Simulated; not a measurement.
# Phonons of PbSe

Clausthalite (PbSe, space group Fm3̄m, No. 225), a = 6.178 Å. The phonons were computed with r²SCAN from displaced atoms in supercells that cover a 6 × 6 × 6 mesh of wavevectors, at the computed lattice constants.

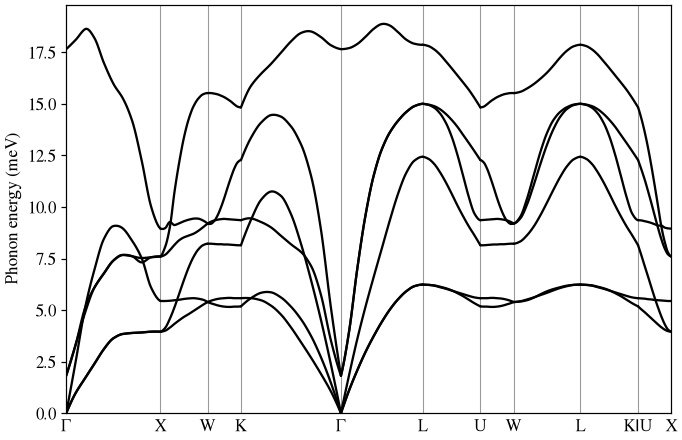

With two atoms in the primitive cell there are six branches, three of them acoustic. On the lines shown the spectrum ends at 18.9 meV, between Γ and L, about 50 % of the way from Γ. Along Γ–X, for example, the two lowest branches coincide: they are the transverse acoustic pair, which reaches 4.0 meV at X. The LO–TO splitting is included. It puts the highest mode at Γ, approached from X, at 17.7 meV; without it all modes there would lie at 1.8 meV or below.

| point | frequencies (meV) |
| --- | --- |
| Γ | 0.0 (3×), 1.8 (2×), 17.7 |
| X | 4.0 (2×), 5.4, 7.6 (2×), 9.0 |
| W | 5.4 (2×), 8.2, 9.2 (2×), 15.5 |
| K | 5.2, 5.6, 8.1, 9.4, 12.3, 14.8 |
| L | 6.2 (2×), 12.4, 15.0 (2×), 17.9 |
| U | 5.2, 5.6, 8.1, 9.4, 12.3, 14.8 |

The lowest polar modes of PbSe at the zone centre depend strongly on volume, functional and k-points, so their values here are no measure of the real ones.

The run (finite-displacement phonons and thermal conductivity, r2SCAN, PbSe, 2 atoms in the unit cell, k-mesh 6×6×6, cutoff 500 eV, q-mesh 6×6×6, third-order supercell 3×3×3, dense mesh 17×17×17) took 3.5 min on 1 × NVIDIA GB200 (shared by up to 2 runs) with 18 threads of Arm Neoverse V2, shared host.
